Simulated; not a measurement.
# ThPb: single-point calculation

The run: single-point calculation of ThPb (4 atoms in the cell). Method and program: DFT PBEsol, scalar-relativistic, plane waves, PAW, no spin polarisation.

The structure derives from an entry of the Crystallography Open Database. Figures and captions count atoms from 1; the log counts them from 0 in places.

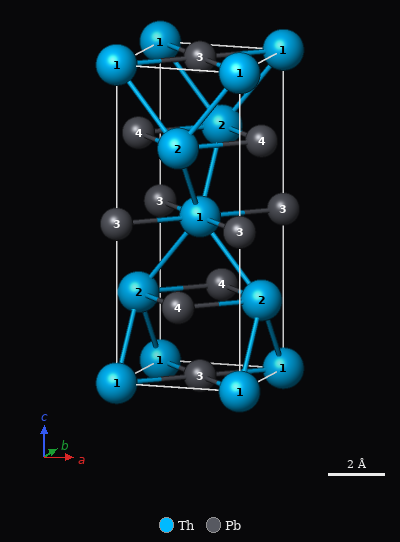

Fig. 1: The input geometry (ball-and-stick view of the cell 2 times as large as that of the calculation, set on its symmetry axes, seen slightly off an axis; atoms are numbered from 1 in the order of the input). An atom can appear more than once, as a periodic image.

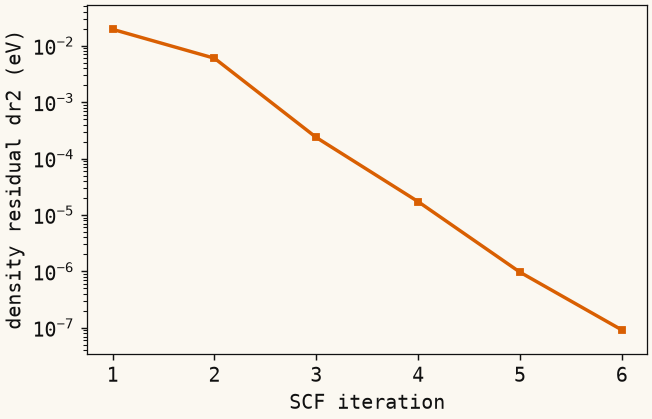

Fig. 2: Convergence of the self-consistent field: density residual dr2 against the SCF iteration. The residual falls at every step.

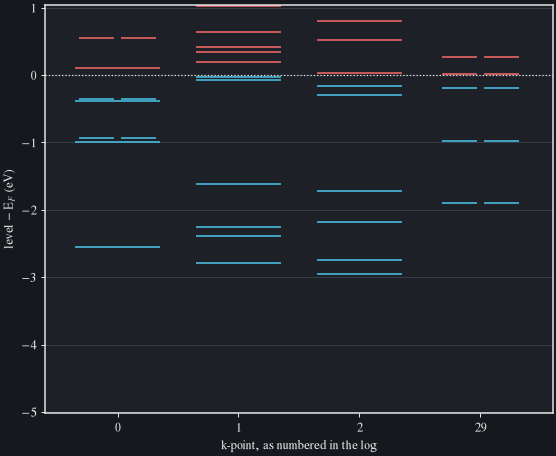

Fig. 3: Kohn–Sham levels near the Fermi level (dotted) at the few k-points that the log prints; levels within 0.02 eV of each other stand side by side. The system is metallic on the full mesh.

The input and output of the run follow.

### Input
```yaml
crystal:
  lattice:
    - [-2.3443004903, 2.3443004903, 5.822324298]
    - [2.3443004903, -2.3443004903, 5.822324298]
    - [2.3443004903, 2.3443004903, -5.822324298]
  atoms:
    - { symbol: Th, position: [0.0, 0.0, 0.0] }
    - { symbol: Th, position: [0.75, 0.25, 0.5] }
    - { symbol: Pb, position: [0.5, 0.5, 0.0] }
    - { symbol: Pb, position: [0.25, 0.75, 0.5] }
basis:
  ecutwfc: 420
  ecutrho_ratio: 4
kpoints:
  mp_grid: { grid: [6, 6, 6] }
hamiltonian:
  xc: pbesol
scf:
  occupations: { method: gaussian, width: 0.05 }
output:
  forces: true
  stress: true
  eigenvalues: true
```

Run as:
```bash
dft run input.yaml --threads 4 --pin off --max-ram 8192MiB --backend cpu --events-out ev --progress --plain --runs-dir out
```

### The program's output
```
basis.fft_grid_basis auto: the FFT boxes are laid along the combinations [[1, 0, 1], [0, 1, 1], [0, 0, 1]] of the cell's own vectors, 4.689, 4.689 and 6.700 Å long. The dense box has 32×32×45 points. Along the cell's own vectors, as sized, it would have 45×45×45, 1.98 times as many. Of the 16 symmetry operations that the crystal satisfies within crystal.symmetry.tolerance (time reversal apart; of a slab, those that keep its plane) the dense box along the cell's own vectors carries 16, and the one as laid loses 12 of those. basis.fft_grid_basis: typed keeps the cell's own vectors: state it where this run's energies or levels are differenced outside the engine with another run's, or held beside a run that keeps those vectors.
Engine: dft, aarch64-unknown-linux-gnu
Pseudopotentials: kind: paw
Pseudopotential: Th, paw, valence charge 12, recommended cutoff 420 eV (normal), Th.paw
Pseudopotential: Pb, paw, valence charge 14, recommended cutoff 420 eV (normal), Pb.paw
Functional definition: PBEsol
  exchange = pbesol_x
  correlation = pbesol_c
Crystal: 4 atoms, lattice volume = 127.992 Å³
Basis set: ecut = 420 eV, 2491 PW (Γ), FFT grids on a1+a3, a2+a3, a3, exchange–correlation on 64×64×90 points (8 copies of the dense FFT grid, shifted against one another)
Bands: 32, of which v1, the nominal top of the filled ones, is band 26 counted from 1 (25 counted from 0)
Symmetry: 16 space group operations
Space group: I41/amd (ITA 141), of the structure as read, at distance tolerance 5.0e-5 Å
k-points: 30 of 216
Non-local potential: Th, projectors of the file, l = 0: 3, l = 1: 2, l = 2: 2, l = 3: 3
Non-local potential: Pb, projectors of the file, l = 0: 2, l = 1: 2, l = 2: 2, l = 3: 2
PAW form: soft (Blöchl's): semilocal exchange-correlation on the pseudo side does not see the compensation charge
PAW frozen core: Th, regenerated for the run's functional, and the local potential with it (the file was generated under x = pbe(κ = 0.804, μ = 0.2195149727645171), c = pbe(β = 0.06672455060314922))
PAW frozen core: Pb, regenerated for the run's functional, and the local potential with it (the file was generated under x = pbe(κ = 0.804, μ = 0.2195149727645171), c = pbe(β = 0.06672455060314922))
PAW one-centre angular grid: Th, 590 points (default); XC on 64 Gauss nodes
PAW one-centre angular grid: Pb, 590 points (default); XC on 64 Gauss nodes
Initial density: superposition of atomic densities (neutral atoms: chi_scale 0, normalization atom), corrected by the library's trained network
Initial wavefunctions: pseudopotential atomic-orbital guess
Functional: x = pbesol(κ = 0.804, μ = 0.12345679012345678), c = pbesol(β = 0.046)
SCF iter   1: F=—  HF=-49622.996420 eV  |F-HF|=—  |Δ(HF+E_count)|=         —  Δρ=3.74e-3  dr2=1.95e-2  ethr=1.77e-3  ⟨swp⟩=7.0  Hψ=4251  notcnv=0
preconditioner: auto → Kerker (q_TF=auto, 2.348 Å⁻¹)  [metal: Δε(μ)=0.011 eV  Ē_g=13.372 eV  σ=0.050 eV  W_gap=0.12  n_scr=32 (ndim 8)  ℏωp=22.7 eV  f_vac=0.000  D(μ)=4.58/eV (n_scr^D=32)]
SCF iter   2: F=—  HF=-49622.997297 eV  |F-HF|=—  |Δ(HF+E_count)|=   8.77e-4  Δρ=2.17e-3  dr2=5.99e-3  ethr=3.74e-5  ⟨swp⟩=2.3  Hψ=1468  notcnv=0  defer=17
SCF iter   3: F=—  HF=-49622.996758 eV  |F-HF|=—  |Δ(HF+E_count)|=   5.39e-4  Δρ=3.80e-4  dr2=2.36e-4  ethr=1.15e-5  ⟨swp⟩=3.0  Hψ=1683  notcnv=0  defer=17
SCF iter   4: F=—  HF=-49622.996746 eV  |F-HF|=—  |Δ(HF+E_count)|=   1.18e-5  Δρ=1.02e-4  dr2=1.72e-5  ethr=4.53e-7  ⟨swp⟩=2.0  Hψ=1171  notcnv=0  defer=17
SCF iter   5: F=—  HF=-49622.996751 eV  |F-HF|=—  |Δ(HF+E_count)|=   4.61e-6  Δρ=2.63e-5  dr2=9.66e-7  ethr=3.31e-8  ⟨swp⟩=2.0  Hψ=1097  notcnv=0  defer=17
SCF iter   6: F=-49622.996751 eV  HF=-49622.996751 eV  |F-HF|=3.36e-8  |Δ(HF+E_count)|=   1.09e-7  Δρ=8.42e-6  dr2=9.15e-8  ethr=1.92e-10  ⟨swp⟩=14.3  Hψ=4975  notcnv=0
SCF 1 converged in 6 iterations: F = -49622.996751 eV  dr2 = 9.15e-8
  greatest PAW one-centre occupation: 0.979 electrons in one spin orbital (limit 2), on the Th atom at site 1 (counted from 0), in its partial waves of l = 0
SCF converged after 6 iterations
Free energy (F): -49622.996751 eV
Harris-Foulkes:  -49622.996751 eV  (|F-HF|=3.36e-8)
Internal energy: -49622.990438 eV  (E = F + TS)
E sigma→0 (E₀):  -49622.993595 eV
Entropy (-TS):   -0.006312 eV (-1.578 meV/atom)
Fermi energy:    13.040006 eV
--- Per-component energies (eV) ---
  E_band       = -84.769243
  E_kinetic    = 1028.053256
  E_local      = -2795.392553  (includes V_loc(G=0)·N_el)
  E_nonlocal   = 1021.890986
  E_hartree    = 1027.584954
  E_xc         = -1206.851961
  E_vxc        = -617.653829  (∫ρ·V_xc dr)
  E_paw        = -44265.196322  (= ΣΔE_a)
  E_vpaw       = -776.849638  (= ΣTr[D̂ρ^β])
  E_aug_tail   = 0.000090  (compensation charges beyond the density's cutoff)
  E_ewald      = -4433.477778
  E_core_change = 0.398890  (= ΣΔE_core)
  E_smearing   = -0.006312  (= −TS)
  E_closure    = -0.000000  (closes the sum)
  Σ components = -49622.996751   (vs F -49622.996751, Δ=0.00e0)
--- Forces (eV/Å), atoms counted from 1 ---
  atom   1  Th     0.00000000     0.00000000     0.00000000
  atom   2  Th     0.00000000     0.00000000     0.00000000
  atom   3  Pb     0.00000000    -0.00000000     0.00000000
  atom   4  Pb    -0.00000000    -0.00000000     0.00000000
  max |Σ_I F_I| component: 2.43e-17 eV/Å
--- Stress (GPa, compression-positive) ---
       -3.571250      -0.000000      -0.000000
       -0.000000      -3.571250      -0.000000
       -0.000000       0.000000      -5.636005
  P = ⅓ Tr σ = -4.2595 GPa (-42.595 kbar)
--- Band table (eV; the first three rows and the last of 30) ---
  k-point 0: bands = ["-27.2103", "-27.1255", "-5.4891", "-5.0789", "-5.0789", "-4.9102", "-4.9102", "-4.5308", "-3.5470", "-3.5181", "-3.5038", "-3.4881", "-3.4881", "-3.4858", "-3.4462", "-3.4233", "-3.4123", "-3.4123", "3.0597", "5.2642", "10.4827", "12.0458", "12.1069", "12.1069", "12.6596", "12.6832", "12.6832", "13.1376", "13.5890", "13.5890", "14.1140", "14.1547"]
  k-point 1: bands = ["-27.2035", "-27.1302", "-5.4841", "-5.1907", "-5.1513", "-5.0479", "-4.8927", "-4.5318", "-3.5341", "-3.4973", "-3.4921", "-3.4918", "-3.4511", "-3.4398", "-3.4082", "-3.3878", "-3.3863", "-3.3831", "3.5332", "5.3977", "10.2532", "10.6523", "10.7811", "11.4271", "12.9635", "13.0175", "13.2409", "13.3759", "13.4632", "13.6857", "14.0602", "14.2559"]
  k-point 2: bands = ["-27.1861", "-27.1438", "-5.4511", "-5.2783", "-5.2136", "-5.1262", "-4.8303", "-4.5901", "-3.5409", "-3.5155", "-3.4844", "-3.4657", "-3.4451", "-3.4391", "-3.4127", "-3.3960", "-3.3807", "-3.3641", "4.2341", "5.0258", "10.0924", "10.3024", "10.8536", "11.3145", "12.7502", "12.8733", "13.0716", "13.5536", "13.8439", "14.1908", "14.2027", "14.3547"]
  k-point 29: bands = ["-27.1681", "-27.1681", "-5.1778", "-5.1778", "-5.0382", "-5.0382", "-4.7911", "-4.7911", "-3.5320", "-3.5320", "-3.5254", "-3.5254", "-3.5243", "-3.5243", "-3.4211", "-3.4211", "-3.3854", "-3.3854", "4.1160", "4.1160", "11.1433", "11.1433", "12.0626", "12.0626", "12.8438", "12.8438", "13.0584", "13.0584", "13.3044", "13.3044", "14.1345", "14.1345"]
```

### Key numbers

```tsv
quantity	value
outcome	converged
space group (tolerance 0.01 Å)	I4₁/amd (141)
electrons treated	52
free energy	−49622.9968 eV
Fermi energy	13.040 eV
gap on the k-point mesh	none (metallic)
pressure	−4.26 GPa
largest force (length of the vector)	under 0.001 eV/Å
hardware	4 threads of Arm Neoverse V1, 24 GiB of memory available, shared host
wall time	2.3 s (CPU time 8.2 s)
peak memory	0.5 GiB
```

### Notes

Spin–orbit coupling is left out, which matters for Pb and Th.
